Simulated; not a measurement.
## Geometry relaxation of HfPb$_{2}$O$_{6}$ (part 1 of 3)

HfPb$_{2}$O$_{6}$ (P-3m1, 9 atoms in the cell), computed with DFT PBE, scalar-relativistic, plane waves, PAW, no spin polarisation.

The structure derives from an entry of the Crystallography Open Database. It belongs to a series of runs on one base structure; here: superlattice of 1 and 2 planes along [1 1 1].

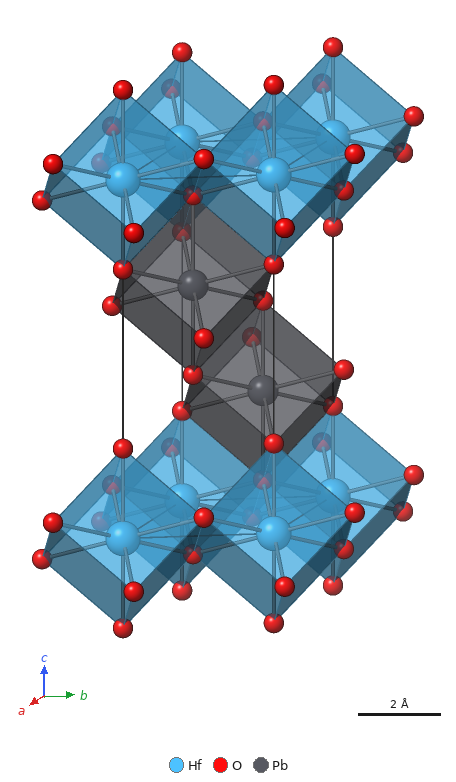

*The input geometry (polyhedral view of the cell of the calculation, seen slightly off an axis; polyhedra are completed across the faces of the cell).*

The input:
```yaml
crystal:
  lattice:
    - [3.7507698787, 0.0, 0.0]
    - [-1.8753849393, 3.2482619987, 0.0]
    - [0.0, 0.0, 9.1874723453]
  atoms:
    - { symbol: Hf, position: [0.0, 0.0, 0.0] }
    - { symbol: O, position: [0.6666666667, 0.3333333333, 0.4166666667] }
    - { symbol: O, position: [0.0, 1.0, 0.25] }
    - { symbol: O, position: [0.3333333333, 0.6666666667, 0.0833333333] }
    - { symbol: Pb, position: [0.3333333333, 0.6666666667, 0.3333333333] }
    - { symbol: O, position: [0.6666666667, 0.3333333333, 0.9166666667] }
    - { symbol: Pb, position: [0.6666666667, 0.3333333333, 0.6666666667] }
    - { symbol: O, position: [0.3333333333, 0.6666666667, 0.5833333333] }
    - { symbol: O, position: [0.0, 0.0, 0.75] }
basis:
  ecutwfc: 420
kpoints:
  mp_grid: { grid: [12, 12, 4] }
hamiltonian:
  xc: pbe
scf:
  occupations: { method: gaussian, width: 0.1 }
output:
  forces: true
  stress: true
  eigenvalues: true
  populations: true
relax:
  adjacent_minimum: "off"
  f_tol: 0.01
  max_steps: 45
  cell: { stress_tol: 0.05 }
```

Launch command:
```bash
dft run input.yaml --threads 2 --pin off --max-ram 5120MiB --backend cpu --events-out ev --progress --plain --runs-dir out
```

The program's output:
```
Engine: dft, aarch64-unknown-linux-gnu
Pseudopotentials: kind: paw
Pseudopotential: Hf, paw, valence charge 26, recommended cutoff 420 eV (normal), Hf.paw
Pseudopotential: O, paw, valence charge 6, recommended cutoff 420 eV (normal), O.paw
Pseudopotential: Pb, paw, valence charge 14, recommended cutoff 420 eV (normal), Pb.paw
Functional definition: PBE
  parameter kappa = 0.804
  parameter beta = 0.06672455060314922
  exchange = pbe_x(kappa = kappa, mu = beta*pi^2/3)
  correlation = pbe_c(beta = beta)
Crystal: 9 atoms, lattice volume = 111.935 Å³
Basis set: ecut = 420 eV, 2215 PW (Γ), exchange–correlation on 54×54×128 points (8 copies of the dense FFT grid, shifted against one another)
Bands: 54, of which v1, the nominal top of the filled ones, is band 45 counted from 1 (44 counted from 0)
Symmetry: 12 space group operations
Space group: P-3m1 (ITA 164), of the structure as read, at distance tolerance 4.8e-5 Å
k-points: 69 of 576
Non-local potential: Hf, projectors of the file, l = 0: 3, l = 1: 2, l = 2: 2, l = 3: 3
Non-local potential: O, projectors of the file, l = 0: 2, l = 1: 2, l = 2: 1
Non-local potential: Pb, projectors of the file, l = 0: 2, l = 1: 2, l = 2: 2, l = 3: 2
PAW form: soft (Blöchl's): semilocal exchange-correlation on the pseudo side does not see the compensation charge
PAW one-centre angular grid: Hf, 590 points (default); XC on 64 Gauss nodes
PAW one-centre angular grid: O, 110 points (default); XC on 64 Gauss nodes
PAW one-centre angular grid: Pb, 590 points (default); XC on 64 Gauss nodes
Initial density: superposition of atomic densities (neutral atoms: chi_scale 0, normalization atom), corrected by the library's trained network
Initial wavefunctions: pseudopotential atomic-orbital guess
Functional: x = pbe(κ = 0.804, μ = 0.2195149727645171), c = pbe(β = 0.06672455060314922)
SCF iter   1: F=—  HF=-42937.730883 eV  |F-HF|=—  |Δ(HF+E_count)|=         —  Δρ=5.47e-3  dr2=1.58e-1  ethr=1.77e-3  ⟨swp⟩=6.0  Hψ=14149  notcnv=0  defer=2
preconditioner: auto → Resta (q_TF=auto, 2.631 Å⁻¹)  ε∞=5.1  [insulator: Δε(μ)=0.467 eV  Ē_g=16.252 eV  σ=0.100 eV  W_gap=0.94  n_scr=36 (ndim 8)  ℏωp=32.9 eV  f_vac=0.061  D(μ)=0.13/eV (n_scr^D=0)  ε∞_Penn≈5.1]
SCF iter   2: F=—  HF=-42937.707144 eV  |F-HF|=—  |Δ(HF+E_count)|=   2.37e-2  Δρ=4.19e-3  dr2=1.99e-2  ethr=1.76e-4  ⟨swp⟩=2.0  Hψ=4965  notcnv=0  defer=55
SCF iter   3: F=—  HF=-42937.703807 eV  |F-HF|=—  |Δ(HF+E_count)|=   3.34e-3  Δρ=2.12e-3  dr2=1.04e-2  ethr=2.21e-5  ⟨swp⟩=2.0  Hψ=6161  notcnv=0  defer=55
SCF iter   4: F=—  HF=-42937.702652 eV  |F-HF|=—  |Δ(HF+E_count)|=   1.16e-3  Δρ=8.84e-4  dr2=7.20e-4  ethr=1.15e-5  ⟨swp⟩=2.0  Hψ=4168  notcnv=0  defer=55
SCF iter   5: F=—  HF=-42937.702712 eV  |F-HF|=—  |Δ(HF+E_count)|=   6.02e-5  Δρ=4.16e-4  dr2=1.56e-4  ethr=8.00e-7  ⟨swp⟩=2.4  Hψ=5915  notcnv=0  defer=55
SCF iter   6: F=—  HF=-42937.702759 eV  |F-HF|=—  |Δ(HF+E_count)|=   4.67e-5  Δρ=1.69e-4  dr2=3.49e-5  ethr=1.74e-7  ⟨swp⟩=2.0  Hψ=5664  notcnv=0  defer=55
SCF iter   7: F=—  HF=-42937.702669 eV  |F-HF|=—  |Δ(HF+E_count)|=   9.02e-5  Δρ=6.70e-5  dr2=5.93e-6  ethr=3.88e-8  ⟨swp⟩=2.0  Hψ=6003  notcnv=0  defer=58
SCF iter   8: F=—  HF=-42937.702677 eV  |F-HF|=—  |Δ(HF+E_count)|=   7.59e-6  Δρ=2.79e-5  dr2=1.09e-6  ethr=6.59e-9  ⟨swp⟩=2.0  Hψ=5991  notcnv=0  defer=58
SCF iter   9: F=—  HF=-42937.702678 eV  |F-HF|=—  |Δ(HF+E_count)|=   1.07e-6  Δρ=1.28e-5  dr2=1.70e-7  ethr=1.21e-9  ⟨swp⟩=2.0  Hψ=6512  notcnv=0  defer=62
SCF iter  10: F=-42937.702678 eV  HF=-42937.702678 eV  |F-HF|=3.58e-8  |Δ(HF+E_count)|=   2.23e-7  Δρ=5.23e-6  dr2=2.99e-8  ethr=1.11e-10  ⟨swp⟩=11.3  Hψ=17971  notcnv=0
SCF 1 converged in 10 iterations: F = -42937.702678 eV  dr2 = 2.99e-8
  greatest PAW one-centre occupation: 0.999 electrons in one spin orbital (limit 2), on the Hf atom at site 0 (counted from 0), in its partial waves of l = 3
relax step   1: F+E_penalty+E_count = -42937.70267789 eV  Δ(F+E_penalty+E_count) = +0.000e0 eV  max|allowed force component| = 1.159e0 eV/Å  Δτ_max = 0.0000 Å  P = -1.801 GPa  Ω = 111.935 Å³  (10 SCF iters, dr2 threshold 1.00e-7 eV, accepted)
Crystal: 9 atoms, lattice volume = 110.419 Å³
Basis set: ecut = 420 eV, 2179 PW (Γ), exchange–correlation on 54×54×128 points (8 copies of the dense FFT grid, shifted against one another)
Initial density: handed on by an earlier stage of this run
Initial wavefunctions: those handed on with the density
iter 1 solved again at ethr=4.55e-4 eV; its pass at ethr=3.10e-3 eV (dr2=4.10e-1 eV) is discarded
SCF iter   1: F=—  HF=-42937.984638 eV  |F-HF|=—  |Δ(HF+E_count)|=         —  Δρ=1.49e-2  dr2=4.17e-1  ethr=4.55e-4  ⟨swp⟩=2.3  Hψ=20491  notcnv=0
preconditioner: auto → Resta (q_TF=auto, 2.637 Å⁻¹)  ε∞=5.1  [insulator: Δε(μ)=0.327 eV  Ē_g=16.411 eV  σ=0.100 eV  W_gap=0.96  n_scr=36 (ndim 8)  ℏωp=33.1 eV  f_vac=0.058  D(μ)=0.13/eV (n_scr^D=0)  ε∞_Penn≈5.1]
SCF iter   2: F=—  HF=-42937.933758 eV  |F-HF|=—  |Δ(HF+E_count)|=   5.09e-2  Δρ=8.18e-3  dr2=6.79e-2  ethr=4.55e-4  ⟨swp⟩=3.0  Hψ=5626  notcnv=0  defer=8
preconditioner: auto → LDOS  [insulator: Δε(μ)=0.165 eV  Ē_g=16.410 eV  σ=0.100 eV  W_gap=0.75  n_scr=36 (ndim 8)  ℏωp=33.1 eV  f_vac=0.058  D(μ)=0.30/eV (n_scr^D=2)  ε∞_Penn≈5.1  β→1.0]
SCF iter   3: F=—  HF=-42937.935675 eV  |F-HF|=—  |Δ(HF+E_count)|=   1.92e-3  Δρ=9.15e-3  dr2=1.07e-1  ethr=7.54e-5  ⟨swp⟩=2.0  Hψ=7070  notcnv=0  defer=258
SCF iter   4: F=—  HF=-42937.921735 eV  |F-HF|=—  |Δ(HF+E_count)|=   1.39e-2  Δρ=3.49e-3  dr2=1.50e-2  ethr=7.54e-5  ⟨swp⟩=2.0  Hψ=5820  notcnv=0  defer=258
SCF iter   5: F=—  HF=-42937.919797 eV  |F-HF|=—  |Δ(HF+E_count)|=   1.94e-3  Δρ=8.36e-4  dr2=6.46e-4  ethr=1.67e-5  ⟨swp⟩=2.0  Hψ=4380  notcnv=0  defer=244
SCF iter   6: F=—  HF=-42937.920106 eV  |F-HF|=—  |Δ(HF+E_count)|=   3.09e-4  Δρ=2.43e-4  dr2=3.09e-5  ethr=7.18e-7  ⟨swp⟩=2.4  Hψ=6020  notcnv=0  defer=179
SCF iter   7: F=—  HF=-42937.920129 eV  |F-HF|=—  |Δ(HF+E_count)|=   2.28e-5  Δρ=6.51e-5  dr2=2.21e-6  ethr=3.43e-8  ⟨swp⟩=2.4  Hψ=6202  notcnv=0  defer=110
SCF iter   8: F=-42937.920130 eV  HF=-42937.920130 eV  |F-HF|=3.20e-7  |Δ(HF+E_count)|=   1.48e-6  Δρ=2.71e-5  dr2=5.67e-7  ethr=1.00e-9  ⟨swp⟩=12.0  Hψ=19582  notcnv=0
SCF 2 converged in 8 iterations: F = -42937.920130 eV  dr2 = 5.67e-7
relax step   2: F+E_penalty+E_count = -42937.92013003 eV  Δ(F+E_penalty+E_count) = -2.175e-1 eV  max|allowed force component| = 5.830e-1 eV/Å  Δτ_max = 0.1559 Å  P = +2.297 GPa  Ω = 110.419 Å³  energy of the carried Pulay correction = +6.374e-3 eV  (8 SCF iters, dr2 threshold 9.00e-7 eV, accepted)
[... from here on the SCF iterations and repeated set-up lines of each step are left out, up to the last step ...]
SCF 3 converged in 8 iterations: F = -42937.976457 eV  dr2 = 4.24e-7
relax step   3: F+E_penalty+E_count = -42937.97645702 eV  Δ(F+E_penalty+E_count) = -5.633e-2 eV  max|allowed force component| = 2.061e-1 eV/Å  Δτ_max = 0.0329 Å  P = -0.473 GPa  Ω = 111.751 Å³  energy of the carried Pulay correction = +7.693e-4 eV  (8 SCF iters, dr2 threshold 9.00e-7 eV, accepted)
SCF 4 converged in 7 iterations: F = -42937.996925 eV  dr2 = 3.54e-7
relax step   4: F+E_penalty+E_count = -42937.99692497 eV  Δ(F+E_penalty+E_count) = -2.047e-2 eV  max|allowed force component| = 1.009e-1 eV/Å  Δτ_max = 0.0161 Å  P = -0.253 GPa  Ω = 111.658 Å³  energy of the carried Pulay correction = +1.158e-3 eV  (7 SCF iters, dr2 threshold 9.00e-7 eV, accepted)
SCF 5 converged in 8 iterations: F = -42938.020884 eV  dr2 = 5.75e-7
relax step   5: F+E_penalty+E_count = -42938.02088383 eV  Δ(F+E_penalty+E_count) = -2.396e-2 eV  max|allowed force component| = 8.886e-2 eV/Å  Δτ_max = 0.0313 Å  P = +0.173 GPa  Ω = 111.789 Å³  energy of the carried Pulay correction = +6.110e-4 eV  (8 SCF iters, dr2 threshold 9.00e-7 eV, accepted)
SCF 6 converged in 8 iterations: F = -42938.019935 eV  dr2 = 9.14e-8
relax step   6: F+E_penalty+E_count = -42938.01993478 eV  Δ(F+E_penalty+E_count) = +9.490e-4 eV  max|allowed force component| = 7.045e-2 eV/Å  Δτ_max = 0.0174 Å  P = -0.406 GPa  Ω = 112.399 Å³  energy of the carried Pulay correction = -1.933e-3 eV  (8 SCF iters, dr2 threshold 8.00e-7 eV, accepted)
SCF 7 converged in 7 iterations: F = -42938.022028 eV  dr2 = 1.61e-7
relax step   7: F+E_penalty+E_count = -42938.02202822 eV  Δ(F+E_penalty+E_count) = -2.093e-3 eV  max|allowed force component| = 5.379e-3 eV/Å  Δτ_max = 0.0067 Å  P = -0.002 GPa  Ω = 112.089 Å³  energy of the carried Pulay correction = -6.417e-4 eV  (7 SCF iters, dr2 threshold 5.02e-7 eV, accepted)
SCF 8 converged in 10 iterations: F = -42938.044476 eV  dr2 = 2.93e-12
relax step   8: F+E_penalty+E_count = -42938.04447607 eV  Δ(F+E_penalty+E_count) = -2.245e-2 eV  max|allowed force component| = 3.774e-3 eV/Å  Δτ_max = 0.0000 Å  P = +0.264 GPa  Ω = 112.089 Å³  stress off target by 1.04e0 GPa  SCF on the basis re-selected at this cell (its energy is not comparable with the rows above)  (10 SCF iters)
SCF 9 converged in 7 iterations: F = -42938.051485 eV  dr2 = 8.70e-7
relax step   9: F+E_penalty+E_count = -42938.05148503 eV  Δ(F+E_penalty+E_count) = -7.009e-3 eV  max|allowed force component| = 1.833e-2 eV/Å  Δτ_max = 0.0154 Å  P = +0.101 GPa  Ω = 112.658 Å³  energy of the carried Pulay correction = -2.474e-3 eV  (7 SCF iters, dr2 threshold 9.00e-7 eV, accepted)
SCF 10 converged in 8 iterations: F = -42938.050763 eV  dr2 = 1.31e-7
relax step  10: F+E_penalty+E_count = -42938.05076343 eV  Δ(F+E_penalty+E_count) = +7.216e-4 eV  max|allowed force component| = 4.719e-2 eV/Å  Δτ_max = 0.0176 Å  P = +0.162 GPa  Ω = 113.084 Å³  energy of the carried Pulay correction = -4.382e-3 eV  (8 SCF iters, dr2 threshold 1.96e-7 eV, accepted)
SCF 11 converged in 6 iterations: F = -42938.050889 eV  dr2 = 5.64e-8
relax step  11: F+E_penalty+E_count = -42938.05088894 eV  Δ(F+E_penalty+E_count) = -1.255e-4 eV  max|allowed force component| = 7.212e-3 eV/Å  Δτ_max = 0.0042 Å  P = +0.007 GPa  Ω = 113.137 Å³  energy of the carried Pulay correction = -4.627e-3 eV  (6 SCF iters, dr2 threshold 1.39e-7 eV, accepted)
SCF 12 converged in 9 iterations: F = -42938.059668 eV  dr2 = 1.04e-11
relax step  12: F+E_penalty+E_count = -42938.05966765 eV  Δ(F+E_penalty+E_count) = -8.779e-3 eV  max|allowed force component| = 6.414e-3 eV/Å  Δτ_max = 0.0000 Å  P = +0.065 GPa  Ω = 113.137 Å³  stress off target by 3.53e-1 GPa  SCF on the basis re-selected at this cell (its energy is not comparable with the rows above)  (9 SCF iters)
SCF 13 converged in 8 iterations: F = -42938.058409 eV  dr2 = 1.29e-7
relax step  13: F+E_penalty+E_count = -42938.05840900 eV  Δ(F+E_penalty+E_count) = +1.259e-3 eV  max|allowed force component| = 3.990e-2 eV/Å  Δτ_max = 0.0088 Å  P = -0.228 GPa  Ω = 113.722 Å³  energy of the carried Pulay correction = -2.548e-3 eV  (8 SCF iters, dr2 threshold 3.12e-7 eV, accepted)
SCF 14 converged in 7 iterations: F = -42938.059328 eV  dr2 = 9.56e-8
relax step  14: F+E_penalty+E_count = -42938.05932785 eV  Δ(F+E_penalty+E_count) = -9.189e-4 eV  max|allowed force component| = 1.225e-2 eV/Å  Δτ_max = 0.0093 Å  P = +0.101 GPa  Ω = 113.636 Å³  energy of the carried Pulay correction = -2.187e-3 eV  (7 SCF iters, dr2 threshold 1.43e-7 eV, accepted)
SCF 15 converged in 7 iterations: F = -42938.058980 eV  dr2 = 7.24e-9
relax step  15: F+E_penalty+E_count = -42938.05897991 eV  Δ(F+E_penalty+E_count) = +3.479e-4 eV  max|allowed force component| = 1.200e-2 eV/Å  Δτ_max = 0.0016 Å  P = -0.050 GPa  Ω = 113.722 Å³  energy of the carried Pulay correction = -2.556e-3 eV  (7 SCF iters, dr2 threshold 3.24e-8 eV, accepted)
SCF 16 converged in 6 iterations: F = -42938.059085 eV  dr2 = 5.12e-9
relax step  16: F+E_penalty+E_count = -42938.05908537 eV  Δ(F+E_penalty+E_count) = -1.055e-4 eV  max|allowed force component| = 5.587e-5 eV/Å  Δτ_max = 0.0007 Å  P = -0.000 GPa  Ω = 113.702 Å³  energy of the carried Pulay correction = -2.473e-3 eV  (6 SCF iters, dr2 threshold 9.76e-9 eV, accepted)
SCF 17 converged in 7 iterations: F = -42938.062052 eV  dr2 = 4.74e-11
relax step  17: F+E_penalty+E_count = -42938.06205157 eV  Δ(F+E_penalty+E_count) = -2.966e-3 eV  max|allowed force component| = 7.084e-4 eV/Å  Δτ_max = 0.0000 Å  P = +0.015 GPa  Ω = 113.702 Å³  stress off target by 1.30e-1 GPa  SCF on the basis re-selected at this cell (its energy is not comparable with the rows above)  (7 SCF iters)
SCF 18 converged in 8 iterations: F = -42938.061444 eV  dr2 = 1.36e-8
relax step  18: F+E_penalty+E_count = -42938.06144364 eV  Δ(F+E_penalty+E_count) = +6.079e-4 eV  max|allowed force component| = 2.638e-3 eV/Å  Δτ_max = 0.0060 Å  P = +0.006 GPa  Ω = 113.914 Å³  energy of the carried Pulay correction = -9.165e-4 eV  (8 SCF iters, dr2 threshold 4.25e-8 eV, accepted)
SCF 19 converged in 7 iterations: F = -42938.062558 eV  dr2 = 4.77e-11
relax step  19: F+E_penalty+E_count = -42938.06255838 eV  Δ(F+E_penalty+E_count) = -1.115e-3 eV  max|allowed force component| = 2.836e-3 eV/Å  Δτ_max = 0.0000 Å  P = +0.010 GPa  Ω = 113.914 Å³  stress off target by 5.85e-2 GPa  SCF on the basis re-selected at this cell (its energy is not comparable with the rows above)  (7 SCF iters)
SCF 20 converged in 8 iterations: F = -42938.062162 eV  dr2 = 5.24e-9
relax step  20: F+E_penalty+E_count = -42938.06216227 eV  Δ(F+E_penalty+E_count) = +3.961e-4 eV  max|allowed force component| = 1.149e-3 eV/Å  Δτ_max = 0.0028 Å  P = +0.001 GPa  Ω = 114.022 Å³  energy of the carried Pulay correction = -4.628e-4 eV  (8 SCF iters, dr2 threshold 8.57e-9 eV, accepted)
iter 1 solved again at ethr=1.22e-7 eV; its pass at ethr=3.10e-3 eV (dr2=1.10e-4 eV) is discarded
SCF iter   1: F=—  HF=-42938.062541 eV  |F-HF|=—  |Δ(HF+E_count)|=         —  Δρ=6.29e-5  dr2=1.52e-7  ethr=1.22e-7  ⟨swp⟩=4.0  Hψ=25516  notcnv=0
preconditioner: auto → Resta (q_TF=auto, 2.623 Å⁻¹)  ε∞=5.0  [insulator: Δε(μ)=0.224 eV  Ē_g=16.339 eV  σ=0.100 eV  W_gap=0.89  n_scr=38 (ndim 8)  ℏωp=32.6 eV  f_vac=0.065  D(μ)=0.18/eV (n_scr^D=0)  ε∞_Penn≈5.0]
SCF iter   2: F=—  HF=-42938.062628 eV  |F-HF|=—  |Δ(HF+E_count)|=   8.69e-5  Δρ=3.18e-5  dr2=4.13e-8  ethr=1.69e-10  ⟨swp⟩=3.3  Hψ=8813  notcnv=0
SCF iter   3: F=—  HF=-42938.062648 eV  |F-HF|=—  |Δ(HF+E_count)|=   1.98e-5  Δρ=8.60e-6  dr2=3.17e-8  ethr=4.58e-11  ⟨swp⟩=2.0  Hψ=5644  notcnv=0
SCF iter   4: F=—  HF=-42938.062649 eV  |F-HF|=—  |Δ(HF+E_count)|=   1.01e-6  Δρ=2.76e-6  dr2=6.27e-9  ethr=3.52e-11  ⟨swp⟩=2.0  Hψ=4445  notcnv=0
SCF iter   5: F=—  HF=-42938.062649 eV  |F-HF|=—  |Δ(HF+E_count)|=   7.12e-8  Δρ=5.71e-7  dr2=3.74e-10  ethr=6.97e-12  ⟨swp⟩=1.9  Hψ=3927  notcnv=0
SCF iter   6: F=-42938.062649 eV  HF=-42938.062649 eV  |F-HF|=6.55e-11  |Δ(HF+E_count)|=   1.80e-9  Δρ=2.40e-7  dr2=7.26e-11  ethr=1.00e-12  ⟨swp⟩=7.3  Hψ=16406  notcnv=0
SCF 21 converged in 6 iterations: F = -42938.062649 eV  dr2 = 7.26e-11
relax step  21: F+E_penalty+E_count = -42938.06264897 eV  Δ(F+E_penalty+E_count) = -4.867e-4 eV  max|allowed force component| = 1.139e-3 eV/Å  Δτ_max = 0.0000 Å  P = +0.003 GPa  Ω = 114.022 Å³  stress off target by 2.61e-2 GPa  SCF on the basis re-selected at this cell (its energy is not comparable with the rows above)  (6 SCF iters)
```

The PBE cell relaxation behind this (9 atoms in its input) took 5.8 min of wall time on 2 threads of Arm Neoverse V1, with a peak memory of 0.66 GiB. The host was shared with other jobs. The program was a development build.
